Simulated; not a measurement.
# AlAsH (quartet): correlated methods under varied settings

What do other methods, bases and active spaces give for AlAsH (quartet) at this geometry, and how long do they take?

Computed with an electronic-structure code, Gaussian basis. Level: the settings change from run to run.

**1. The system**

The geometry is a PBE0/def2-TZVP stationary point (not a proven minimum). No spin-orbit coupling is included. The filled d shell of As may be among the frozen orbitals whatever the setting's name suggests; the logs give the count.

3 atoms, charge 0, spin multiplicity 4.

Atoms are counted from 1 here; the program's logs count them from 0.

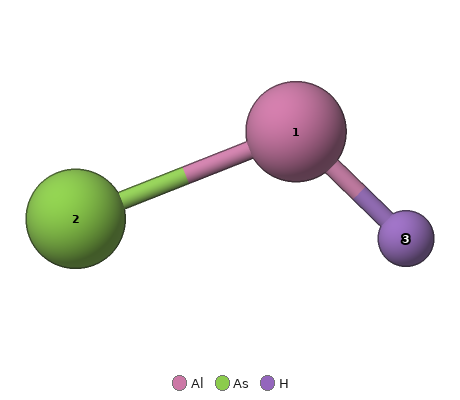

The geometry (aluminium pink, arsenic green, hydrogen purple); atoms are numbered from 1 in the order of the file.

**2. CISD/6-31G**

in.yaml reads:

```yaml
crystal:
  periodic: [false, false, false]
  atoms:
    - {symbol: Al, position_ang: [0.000000, -0.117481, 1.805728]}
    - {symbol: As, position_ang: [0.000000, 0.024611, -0.684636]}
    - {symbol: H, position_ang: [0.000000, 1.315495, 2.552431]}
basis:
  gaussian: {orbitals: 6-31G}
magnetization: {spin_polarized: false, initial_magnetization: 3}
correlation: {active_space: {ras: {orbitals: [8, 3, 19], electrons: 19, max_holes: 2, max_particles: 2}, fixed_orbitals: true}}
```

Started as:

```sh
$ dft run in.yaml --threads 1 --pin off --events-out ev --progress --plain --max-ram 2393MiB
```

Output:

```text
Functional definition: HF
  name "HF"
  cite "Fock, Z. Phys. 61, 126 (1930) doi:10.1007/BF01340294"
  parent pbe
  exchange = exact_x
  correlation = 0
420 factors; integrals over basis functions are off by at most 3.9e-4 eV
mean field evaluation 1: about -67382.5651 eV, gradient 6.2e0 eV
mean field evaluation 2: about -67382.5854 eV, gradient 6.3e0 eV
mean field evaluation 4: about -67383.2252 eV, gradient 1.3e0 eV
mean field evaluation 8: about -67383.2492 eV, gradient 1.6e-1 eV
mean field evaluation 16: about -67382.2727 eV, gradient 3.4e0 eV
mean field -67383.25073167 eV, -2476.2887903810 hartree, gradient 3.0e-6 eV, S^2 3.750000; 2 other end points of the search recorded, 0 dependent functions left out
reference -67383.25073167 eV, -2476.2887903810 hartree; 25, 22 occupied and 19, 22 virtual orbitals, 420 factors
state -67388.53500975 eV, -2476.4829840189 hartree
Total energy: -67388.53500975 eV, -2476.4829840189 hartree
```

Wall time 12 s (1 thread of Intel Xeon 6975P-C, shared host).

From the report: 152,873 determinants.

**3. CCSDT/6-31G**

in.yaml reads:

```yaml
crystal:
  periodic: [false, false, false]
  atoms:
    - {symbol: Al, position_ang: [0.000000, -0.117481, 1.805728]}
    - {symbol: As, position_ang: [0.000000, 0.024611, -0.684636]}
    - {symbol: H, position_ang: [0.000000, 1.315495, 2.552431]}
basis:
  gaussian: {orbitals: 6-31G}
magnetization: {spin_polarized: true, initial_magnetization: 3}
hamiltonian: {xc: {name: r2SCAN}}
correlation: {method: ccsdt, electrons: outside_noble_gas, diis_vectors: 2}
scf: {lower_state_search: full}
output: {forces: true}
```

The command is unchanged.

Output, cut to the lines that bear on the results:

```text
Functional definition: r2SCAN
  name "r2SCAN"
  cite "Furness, Kaplan, Ning, Perdew & Sun, J. Phys. Chem. Lett. 11, 8208 (2020) doi:10.1021/acs.jpclett.0c02405"
  cite "Furness, Kaplan, Ning, Perdew & Sun, J. Phys. Chem. Lett. 11, 9248 (2020) doi:10.1021/acs.jpclett.0c03077"
  parent r2scan
[...]
728 factors; integrals over basis functions are off by at most 7.7e-8 eV
[...]
mean field -67440.49352789 eV, -2478.3924243417 hartree, gradient 4.5e-6 eV, S^2 3.755567; 4 other end points of the search recorded, 0 dependent functions left out
19 core orbitals not correlated: weight in the atoms' cores, before any rotation towards them, 1.000 or more for the frozen orbitals, at most 0.000 for the correlated occupied ones
reference -67383.05468425 eV, -2476.2815857713 hartree; 6, 3 occupied and 19, 22 virtual orbitals, 728 factors
second order -1.47607003 eV of doubles, -0.14541392 eV of singles
cycle   1  -1.88979401 eV  change   -2.7e-1 eV  update   6.0e-2
[...]
cycle  26  -2.10707170 eV  change   -2.2e-7 eV  update   9.8e-7
[...]
Total energy: -67385.16175595 eV, -2476.3590192279 hartree
Atom 0 at     0.000000    -0.117481     1.805728 Å, force    -0.000000    -0.536115     0.615285 eV/Å
Atom 1 at     0.000000     0.024611    -0.684636 Å, force     0.000000     0.053086    -0.860002 eV/Å
Atom 2 at     0.000000     1.315495     2.552431 Å, force    -0.000000     0.483029     0.244717 eV/Å
Dipole moment:     0.000000    -0.118896     0.155699 e Å
```

It took 15 s on 1 thread of Intel Xeon 6975P-C, shared host; peak memory 0.3 GiB.

From the report: ⟨S²⟩ of the determinant 3.756 (pure quartet: 3.75); correlation -2.1071 eV; T1 0.018; largest double amplitude 0.04. The orbitals are Kohn-Sham ones, so correlation energy and T1 don't compare with those on Hartree-Fock orbitals.

**4. CASSCF(5,6)/cc-pVDZ**

in.yaml reads:

```yaml
crystal:
  periodic: [false, false, false]
  atoms:
    - {symbol: Al, position_ang: [0.000000, -0.117481, 1.805728]}
    - {symbol: As, position_ang: [0.000000, 0.024611, -0.684636]}
    - {symbol: H, position_ang: [0.000000, 1.315495, 2.552431]}
basis:
  gaussian: {orbitals: cc-pVDZ}
magnetization: {spin_polarized: false, initial_magnetization: 3}
correlation: {active_space: {window: {electrons: 5, orbitals: 6}}}
accuracy: high
output: {forces: true}
```

Launched as before.

Output, cut to the lines that bear on the results:

```text
Functional definition: HF
  name "HF"
  cite "Fock, Z. Phys. 61, 126 (1930) doi:10.1007/BF01340294"
  parent pbe
[...]
974 factors; integrals over basis functions are off by at most 4.5e-9 eV
[...]
mean field -67392.68762299 eV, -2476.6355897406 hartree, gradient 4.8e-8 eV, S^2 3.750000; 2 other end points of the search recorded, 0 dependent functions left out
reference -67392.68762299 eV, -2476.6355897406 hartree; 25, 22 occupied and 25, 28 virtual orbitals, 974 factors
state -67393.22412084 eV, -2476.6553056728 hartree
[...]
Total energy: -67393.22412084 eV, -2476.6553056728 hartree
Atom 0 at     0.000000    -0.117481     1.805728 Å, force     0.000000    -0.056716    -0.022662 eV/Å
Atom 1 at     0.000000     0.024611    -0.684636 Å, force    -0.000000    -0.030334    -0.083718 eV/Å
Atom 2 at     0.000000     1.315495     2.552431 Å, force     0.000000     0.087051     0.106380 eV/Å
Dipole moment:     0.000000    -0.136178     0.212963 e Å
```

Run time: 4.7 s. Hardware: 1 thread of Intel Xeon 6975P-C, shared host.

From the report: 90 determinants; active occupations 1.97, 1.00, 1.00, 1.00, 0.02, 0.01.

**5. CCSDT(Q) on UHF/cc-pVDZ**

Changes to in.yaml since step 4:

```diff
@@ -8,4 +8,4 @@
   gaussian: {orbitals: cc-pVDZ}
-magnetization: {spin_polarized: false, initial_magnetization: 3}
-correlation: {active_space: {window: {electrons: 5, orbitals: 6}}}
+magnetization: {spin_polarized: true, initial_magnetization: 3}
+correlation: {method: ccsdt_q, electrons: outside_noble_gas}
 accuracy: high
```

The command is unchanged.

Output, cut to the lines that bear on the results:

```text
Functional definition: HF
  name "HF"
  cite "Fock, Z. Phys. 61, 126 (1930) doi:10.1007/BF01340294"
  parent pbe
[...]
974 factors; integrals over basis functions are off by at most 4.5e-9 eV
[...]
mean field -67392.83806949 eV, -2476.6411185476 hartree, gradient 4.0e-8 eV, S^2 3.770507; 5 other end points of the search recorded, 0 dependent functions left out
determinant -67392.83806949 eV, -2476.6411185476 hartree, with singles and doubles -67396.65240248 eV, -2476.7812926994 hartree
determinant -67391.07695810 eV, -2476.5763988974 hartree, with singles and doubles -67394.99703686 eV, -2476.7204591350 hartree
determinant -67390.79063777 eV, -2476.5658768194 hartree, with singles and doubles -67394.68885746 eV, -2476.7091337508 hartree
determinant -67390.73272783 eV, -2476.5637486686 hartree, with singles and doubles -67394.78303473 eV, -2476.7125947017 hartree
19 core orbitals not correlated: weight in the atoms' cores, before any rotation towards them, 1.000 or more for the frozen orbitals, at most 0.000 for the correlated occupied ones
reference -67392.83806949 eV, -2476.6411185476 hartree; 6, 3 occupied and 25, 28 virtual orbitals, 974 factors
second order -2.99650619 eV of doubles, -0.00000000 eV of singles
cycle   1  -3.56303095 eV  change   -5.7e-1 eV  update   7.4e-2
[...]
cycle  32  -3.94613538 eV  change  -4.3e-10 eV  update  7.0e-10
perturbative correction -0.00647555 eV, -0.0002379720 hartree
[...]
Total energy: -67396.79068043 eV, -2476.7863743201 hartree
Atom 0 at     0.000000    -0.117481     1.805728 Å, force    -0.000000    -0.084801     0.394813 eV/Å
Atom 1 at     0.000000     0.024611    -0.684636 Å, force     0.000000     0.024603    -0.425629 eV/Å
Atom 2 at     0.000000     1.315495     2.552431 Å, force    -0.000000     0.060198     0.030815 eV/Å
Dipole moment:    -0.000000    -0.103097     0.034619 e Å
```

Run time: 60 s. Hardware: 1 thread of Intel Xeon 6975P-C, shared host; peak memory 1.2 GiB.

From the report: ⟨S²⟩ of the determinant 3.771 (pure quartet: 3.75); correlation -3.9526 eV; T1 0.026; largest double amplitude 0.04.

**6. All runs side by side**

Where basis and cores are those of an earlier UCCSDT(Q)/cc-pVDZ run (-67396.7907 eV), and the state is the same kind, the miss against it is given.

| level | correlated | functions | energy (eV) | from UCCSDT(Q) (meV) | time |
| --- | --- | --- | --- | --- | --- |
| CISD/6-31G | valence | 44 | -67388.5350 |  | 12 s |
| CCSDT/6-31G (on r2SCAN orbitals) | outside noble gas | 44 | -67385.1618 |  | 15 s |
| CASSCF(5,6)/cc-pVDZ |  | 50 | -67393.2241 | 3566.6 | 4.7 s |
| CCSDT(Q) on UHF/cc-pVDZ | outside noble gas | 50 | -67396.7907 | 0.0 | 60 s |

**7. What came out**

| quantity | value |
| --- | --- |
| runs | 4 |
| quickest | CASSCF(5,6)/cc-pVDZ, 4.7 s |
| slowest | CCSDT(Q) on UHF/cc-pVDZ, 60 s |

What this shows: Total energies in different bases, with other cores or another treatment of relativity can't be set against each other. CCSDT(Q) on UHF/cc-pVDZ took 13 times as long as CASSCF(5,6)/cc-pVDZ; the jobs differ in more than the method. Hartree-Fock, CASSCF and CASCI lack dynamic correlation by design, so their misses are mostly that.
